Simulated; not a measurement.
**Single-point calculation, with input and output: BN**

BN (8 atoms in the cell), computed with DFT, r2SCAN, paw_fr, spin-orbit coupling.

The structure derives from a Materials Project entry. Figures and captions count atoms from 1; the log counts them from 0 in places.

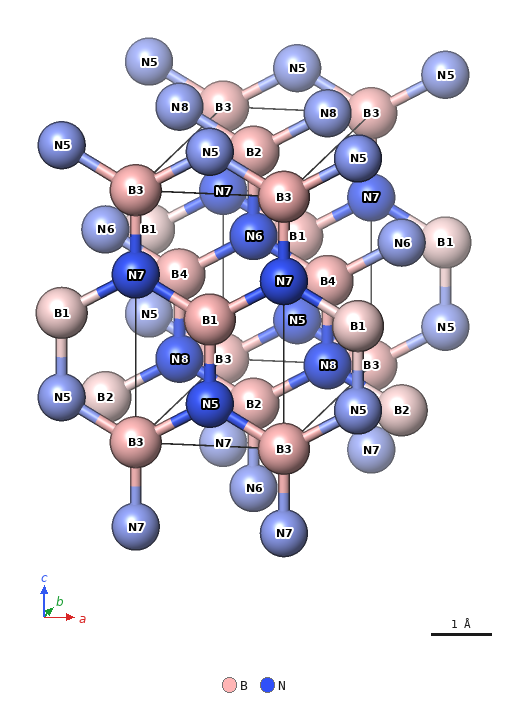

*The input geometry (ball-and-stick view of the cell of the calculation, seen slightly off an axis; neighbours outside the cell are drawn fainter; atoms are numbered from 1 in the order of the input).*

Near neighbours in the crystal (not all of them lie inside the picture): B has 3 N at 1.44 to 1.46 Å; N has 3 B at 1.44 to 1.46 Å.

## The input
```yaml
crystal:
  lattice:
    - [2.5391204771, 0.0, 0.0]
    - [0.0, 6.9382196509, 0.0]
    - [0.0, 0.0, 4.3152887331]
  atoms:
    - { symbol: B, position: [0.5, 0.0, 0.5006445534] }
    - { symbol: B, position: [0.5, 0.5, 0.0006445534] }
    - { symbol: B, position: [0.0, 0.0, 0.0006445534] }
    - { symbol: B, position: [0.0, 0.5, 0.5006445534] }
    - { symbol: "N", position: [0.5, 0.0, 0.1660554366] }
    - { symbol: "N", position: [0.5, 0.5, 0.6660554366] }
    - { symbol: "N", position: [0.0, 0.0, 0.6660554366] }
    - { symbol: "N", position: [0.0, 0.5, 0.1660554366] }
basis:
  ecutwfc: 500
kpoints:
  mp_grid: { grid: [10, 4, 6], shift: [0.5, 0.5, 0.5] }
hamiltonian:
  xc: r2scan
  pseudopotentials: { kind: paw_fr }
scf:
  occupations: { method: gaussian, width: 0.02 }
output:
  forces: true
  eigenvalues: true
  stress: true
magnetization:
  noncollinear: true
  spin_orbit: true
```

Command:
```bash
dft run input.yaml --threads 1 --pin off --max-ram 2560MiB --backend cpu --events-out ev --progress --plain --runs-dir out
```

## The program's output
```
Engine: dft, x86_64-unknown-linux-gnu
Pseudopotentials: kind: paw_fr
Pseudopotential: B, paw_fr, valence charge 3, recommended cutoff 500 eV (meta_gga), B.paw#standard-fr
Pseudopotential: N, paw_fr, valence charge 5, recommended cutoff 500 eV (meta_gga), N.paw#standard-fr
Functional definition: r2SCAN
  parameter k0 = 0.174
  parameter k1 = 0.065
  parameter a1 = 4.9479
  exchange = r2scan_x(k0 = k0, k1 = k1, a1 = a1)
  correlation = r2scan_c
non-collinear run that drives no moment, with spin-orbit: no starting moment large enough to seed its density (crystal.atoms[].spin), no starting occupations that ask for one, no magnetisation constraint and no magnetic field, so the semilocal B_xc is pinned to zero
Crystal: 8 atoms, lattice volume = 76.022 Å³
Basis set: ecut = 500 eV, 1939 PW (Γ), exchange–correlation on 80×216×128 points (64 copies of the dense FFT grid, shifted against one another)
Bands: 48, of which v1, the nominal top of the filled ones, is band 32 counted from 1 (31 counted from 0)
Symmetry: 16 space group operations + 16 with time reversal
Magnetic group: BNS 42.220 (UNI 318), of the structure as read, at distance tolerance 4.2e-5 Å
k-points: 30 of 240 (time reversal used)
Projection manifold: j_resolved (fully-relativistic pseudo-atomic orbitals)
Non-local potential: B, projectors of the file, l = 0: 2, l = 1: 4, l = 2: 2
Non-local potential: N, projectors of the file, l = 0: 2, l = 1: 4, l = 2: 2
PAW form: soft (Blöchl's): semilocal exchange-correlation on the pseudo side does not see the compensation charge
PAW frozen core: B, regenerated for the run's functional (the file was generated under x = pbe(κ = 0.804, μ = 0.2195149727645171), c = pbe(β = 0.06672455060314922))
PAW frozen core: N, regenerated for the run's functional (the file was generated under x = pbe(κ = 0.804, μ = 0.2195149727645171), c = pbe(β = 0.06672455060314922))
PAW one-centre angular grid: B, 302 points (default); XC on 160 Gauss nodes
PAW one-centre angular grid: N, 302 points (default); XC on 160 Gauss nodes
Initial density: superposition of atomic densities (chi_scale 0.1, normalization cell, long waves kept (reshape's long-wave potential 0.01 eV rms))
Initial wavefunctions: pseudopotential atomic-orbital guess
Functional: x = r2scan, c = r2scan; τ floored in thin density (d = 2e-4 eV/Å³)
SCF iter   1: F=—  HF=-2180.253283 eV  |F-HF|=—  |Δ(HF+E_count)|=         —  Δρ=1.37e-1  dr2=1.43e1  dr2_τ=6.50e-1  dr2_m=0.00e0 (ungated)  ethr=3.10e-3  |M|=0.00e0 ∫|m|=0.00e0 μB  |m|>n=0.0e0 m-floor=0.0e0 τ_xc=0.0e0  β_m=0.30  ⟨swp⟩=6.2  Hψ=7888  notcnv=0  defer=42
preconditioner: auto → none  [insulator: Δε(μ)=6.080 eV  Ē_g=17.778 eV  σ=0.020 eV  W_gap=1.00  n_scr=14 (ndim 8)  ℏωp=24.1 eV  f_vac=0.000  D(μ)=0.00/eV (n_scr^D=0)  ε∞_Penn≈2.8]
SCF iter   2: F=—  HF=-2176.706768 eV  |F-HF|=—  |Δ(HF+E_count)|=    3.55e0  Δρ=6.74e-2  dr2=2.69e0  dr2_τ=6.07e-2  dr2_m=0.00e0 (ungated)  ethr=3.10e-3  |M|=0.00e0 ∫|m|=0.00e0 μB  |m|>n=0.0e0 m-floor=0.0e0 τ_xc=0.0e0  β_m=0.40  ⟨swp⟩=3.3  Hψ=3030  notcnv=0  defer=286
SCF iter   3: F=—  HF=-2176.313571 eV  |F-HF|=—  |Δ(HF+E_count)|=   3.93e-1  Δρ=2.82e-2  dr2=2.76e-1  dr2_τ=5.80e-3  dr2_m=0.00e0 (ungated)  ethr=3.10e-3  |M|=0.00e0 ∫|m|=0.00e0 μB  |m|>n=0.0e0 m-floor=0.0e0 τ_xc=0.0e0  β_m=0.54  ⟨swp⟩=3.0  Hψ=2536  notcnv=0  defer=284
SCF iter   4: F=—  HF=-2176.338851 eV  |F-HF|=—  |Δ(HF+E_count)|=   2.53e-2  Δρ=4.50e-3  dr2=6.39e-3  dr2_τ=1.84e-4  dr2_m=0.00e0 (ungated)  ethr=8.61e-4  |M|=0.00e0 ∫|m|=0.00e0 μB  |m|>n=0.0e0 m-floor=0.0e0 τ_xc=0.0e0  β_m=0.74  ⟨swp⟩=3.7  Hψ=2742  notcnv=0  defer=276
SCF iter   5: F=—  HF=-2176.342254 eV  |F-HF|=—  |Δ(HF+E_count)|=   3.40e-3  Δρ=7.82e-4  dr2=2.82e-4  dr2_τ=7.90e-6  dr2_m=0.00e0 (ungated)  ethr=2.00e-5  |M|=0.00e0 ∫|m|=0.00e0 μB  |m|>n=0.0e0 m-floor=0.0e0 τ_xc=0.0e0  β_m=0.71  ⟨swp⟩=2.2  Hψ=2180  notcnv=0  defer=276
SCF iter   6: F=—  HF=-2176.342189 eV  |F-HF|=—  |Δ(HF+E_count)|=   6.47e-5  Δρ=1.29e-4  dr2=4.84e-6  dr2_τ=7.73e-8  dr2_m=0.00e0 (ungated)  ethr=8.81e-7  |M|=0.00e0 ∫|m|=0.00e0 μB  |m|>n=0.0e0 m-floor=0.0e0 τ_xc=0.0e0  β_m=0.86  ⟨swp⟩=2.1  Hψ=2124  notcnv=0  defer=276
SCF iter   7: F=—  HF=-2176.342229 eV  |F-HF|=—  |Δ(HF+E_count)|=   4.04e-5  Δρ=1.06e-5  dr2=4.81e-8  dr2_τ=3.31e-9  dr2_m=0.00e0 (ungated)  ethr=3.13e-10  |M|=0.00e0 ∫|m|=0.00e0 μB  |m|>n=0.0e0 m-floor=0.0e0 τ_xc=0.0e0  β_m=0.83  ⟨swp⟩=15.7  Hψ=10407  notcnv=0
SCF iter   8: F=-2176.342229 eV  HF=-2176.342229 eV  |F-HF|=3.64e-10  |Δ(HF+E_count)|=   7.99e-9  Δρ=1.16e-6  dr2=4.17e-10  dr2_τ=1.15e-11  dr2_m=0.00e0 (ungated)  ethr=1.50e-10  |M|=0.00e0 ∫|m|=0.00e0 μB  |m|>n=0.0e0 m-floor=0.0e0 τ_xc=0.0e0  ⟨swp⟩=2.0  Hψ=4298  notcnv=0
SCF 1 converged in 8 iterations: F = -2176.342229 eV  dr2 = 4.17e-10
  greatest PAW one-centre occupation: 0.803 electrons in one spin orbital (limit 2), on the N atom at site 7 (counted from 0), in its partial waves of l = 0
```

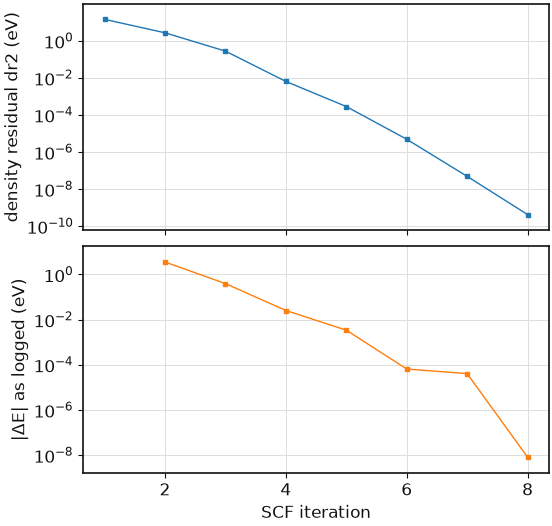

*Convergence of the self-consistent field: density residual dr2 and size of the energy change against the SCF iteration.*

The residual falls at every step.

```
SCF converged after 8 iterations
Magnetization: |M| = 0.0000 μB,  M = (+0.0000, +0.0000, +0.0000) μB
Absolute magnetization: 0.0000 μB (∫|m|)
  site 0: m = (+0.0000, +0.0000, +0.0000) μB, |m| = 0.0000 μB  (R = 0.60 Å)
  site 1: m = (+0.0000, +0.0000, +0.0000) μB, |m| = 0.0000 μB  (R = 0.60 Å)
  site 2: m = (+0.0000, +0.0000, +0.0000) μB, |m| = 0.0000 μB  (R = 0.60 Å)
  site 3: m = (+0.0000, +0.0000, +0.0000) μB, |m| = 0.0000 μB  (R = 0.60 Å)
  site 4: m = (+0.0000, +0.0000, +0.0000) μB, |m| = 0.0000 μB  (R = 0.60 Å)
  site 5: m = (+0.0000, +0.0000, +0.0000) μB, |m| = 0.0000 μB  (R = 0.60 Å)
  site 6: m = (+0.0000, +0.0000, +0.0000) μB, |m| = 0.0000 μB  (R = 0.60 Å)
  site 7: m = (+0.0000, +0.0000, +0.0000) μB, |m| = 0.0000 μB  (R = 0.60 Å)
Free energy (F): -2176.342229 eV
Harris-Foulkes:  -2176.342229 eV  (|F-HF|=3.64e-10)
Internal energy: -2176.342229 eV  (E = F + TS)
E sigma→0 (E₀):  -2176.342229 eV
Fermi energy:    6.374440 eV
--- Per-component energies (eV) ---
  E_band       = -111.460259
  E_kinetic    = 730.981461
  E_local      = -1467.899513  (includes V_loc(G=0)·N_el)
  E_nonlocal   = 227.512704
  E_hartree    = 483.099818
  E_xc         = -363.073037
  E_vxc        = -503.576834  (∫ρ·V_xc dr)
  E_paw        = -838.822861  (= ΣΔE_a)
  E_vpaw       = -93.604295  (= ΣTr[D̂ρ^β])
  E_aug_tail   = 0.000072  (compensation charges beyond the density's cutoff)
  E_vtau       = 28.926352  (kinetic-family band-sum trace: ∫τ·v_τ [+ j·A + Jᵃ·Aᵃ] dr)
  E_ewald      = -947.948472
  E_core_change = -0.192402  (= ΣΔE_core)
  E_smearing   = -0.000000  (= −TS)
  E_closure    = -0.000000  (closes the sum)
  Σ components = -2176.342229   (vs F -2176.342229, Δ=0.00e0)
--- Forces (eV/Å), atoms counted from 1 ---
  atom   1  B      0.00000000     0.00000000    -0.00009164
  atom   2  B      0.00000000     0.00000000    -0.00009164
  atom   3  B      0.00000000     0.00000000    -0.00009164
  atom   4  B      0.00000000     0.00000000    -0.00009164
  atom   5  N     -0.00000000    -0.00000000     0.00005098
  atom   6  N     -0.00000000    -0.00000000     0.00005098
  atom   7  N     -0.00000000     0.00000000     0.00005098
  atom   8  N     -0.00000000    -0.00000000     0.00005098
  max |Σ_I F_I| component: 1.63e-4 eV/Å
--- Stress (GPa, compression-positive) ---
      -12.016635       0.000000       0.000000
       -0.000000      -0.001575       0.000000
       -0.000000       0.000000       0.006724
  P = ⅓ Tr σ = -4.0038 GPa (-40.038 kbar)
--- Band table (eV; the first three rows and the last of 30) ---
  k-point 0: bands = ["-14.6460", "-14.6460", "-14.4577", "-14.4577", "-11.5253", "-11.5252", "-11.4215", "-11.4214", "-5.0704", "-5.0703", "-4.8927", "-4.8926", "-2.0339", "-2.0339", "-0.6327", "-0.6324", "-0.5884", "-0.5880", "-0.4258", "-0.4257", "2.2168", "2.2170", "2.2364", "2.2364", "2.5045", "2.5046", "2.5101", "2.5103", "2.5510", "2.5512", "3.5205", "3.5206", "8.7396", "8.7398", "9.5821", "9.5822", "10.6082", "10.6085", "13.8466", "13.8472", "14.0582", "14.0585", "14.3154", "14.3156", "16.0577", "16.0603", "16.2347", "16.2359"]
  k-point 1: bands = ["-14.3635", "-14.3634", "-14.1811", "-14.1811", "-12.1895", "-12.1894", "-12.0620", "-12.0620", "-3.9495", "-3.9494", "-3.7997", "-3.7995", "-1.6465", "-1.6464", "-0.3276", "-0.3272", "-0.2850", "-0.2846", "-0.0709", "-0.0708", "1.3011", "1.3015", "1.3325", "1.3331", "1.4727", "1.4728", "1.8550", "1.8556", "1.8712", "1.8717", "2.6729", "2.6730", "10.0525", "10.0527", "10.2166", "10.2168", "11.7777", "11.7781", "13.2194", "13.2199", "13.9819", "13.9824", "14.4779", "14.4782", "15.7493", "15.7498", "15.9456", "15.9463"]
  k-point 2: bands = ["-13.8160", "-13.8160", "-13.6457", "-13.6457", "-13.0516", "-13.0515", "-12.8997", "-12.8996", "-2.2329", "-2.2327", "-2.1170", "-2.1167", "-0.8910", "-0.8907", "-0.3567", "-0.3562", "-0.2707", "-0.2701", "0.1930", "0.1944", "0.2521", "0.2536", "0.2898", "0.2902", "0.6228", "0.6231", "1.0269", "1.0275", "1.0586", "1.0592", "1.5839", "1.5840", "10.8782", "10.8786", "11.9231", "11.9237", "12.0723", "12.0725", "13.4498", "13.4501", "13.6944", "13.6944", "14.7927", "14.7930", "15.2435", "15.2437", "15.3942", "15.3944"]
  k-point 29: bands = ["-11.7301", "-11.7300", "-11.7051", "-11.7051", "-11.5088", "-11.5086", "-11.5011", "-11.5010", "-5.1793", "-5.1792", "-5.1762", "-5.1760", "-4.9561", "-4.9560", "-4.9446", "-4.9445", "-0.4408", "-0.4403", "-0.4291", "-0.4286", "-0.1209", "-0.1207", "-0.1177", "-0.1176", "2.5724", "2.5725", "2.8345", "2.8346", "2.9933", "2.9933", "3.0721", "3.0721", "9.2511", "9.2513", "9.2683", "9.2685", "9.5333", "9.5335", "9.6574", "9.6575", "14.4424", "14.4428", "14.6729", "14.6733", "14.8691", "14.8701", "14.9689", "14.9699"]
```

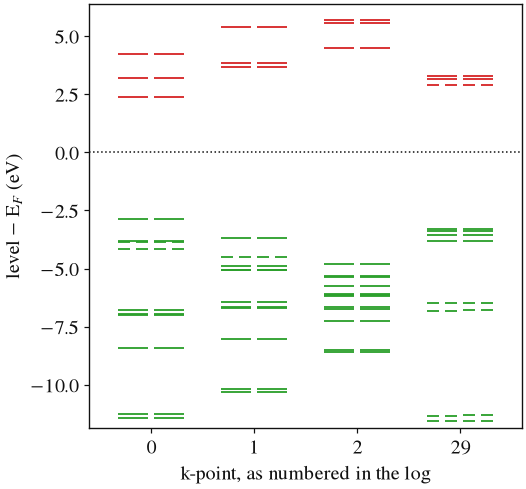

*Kohn–Sham levels near the Fermi level (dotted) at the few k-points that the log prints; levels within 0.02 eV of each other stand side by side.*

Among these points the highest filled and lowest empty levels are 5.22 eV apart; the gap on the full mesh, 4.73 eV, has an edge at a point that isn't printed.

## Results in brief

```json
{"quantity": "outcome", "value": "converged"}
{"quantity": "space group (tolerance 0.01 Å)", "value": "Fmm2 (42)"}
{"quantity": "electrons treated", "value": "32"}
{"quantity": "free energy", "value": "−2176.3422 eV"}
{"quantity": "Fermi energy", "value": "6.374 eV"}
{"quantity": "gap on the k-point mesh", "value": "4.73 eV"}
{"quantity": "net moment of the cell", "value": "0.00 μB"}
{"quantity": "integrated absolute moment", "value": "0.00 μB"}
{"quantity": "pressure", "value": "−4.00 GPa"}
{"quantity": "largest force (length of the vector)", "value": "under 0.001 eV/Å"}
{"quantity": "hardware", "value": "1 thread of Intel Xeon @ 2.90GHz (Ice Lake), 32 GiB of memory available, shared host"}
{"quantity": "wall time", "value": "48 s"}
{"quantity": "peak memory", "value": "0.76 GiB"}
```

## Notes

Settings chosen away from the usual ones: hamiltonian.pseudopotentials set to {"kind": "paw_fr"}; magnetization set to {"noncollinear": true, "spin_orbit": true}; kpoints.mp_grid.shift set to [0.5, 0.5, 0.5].
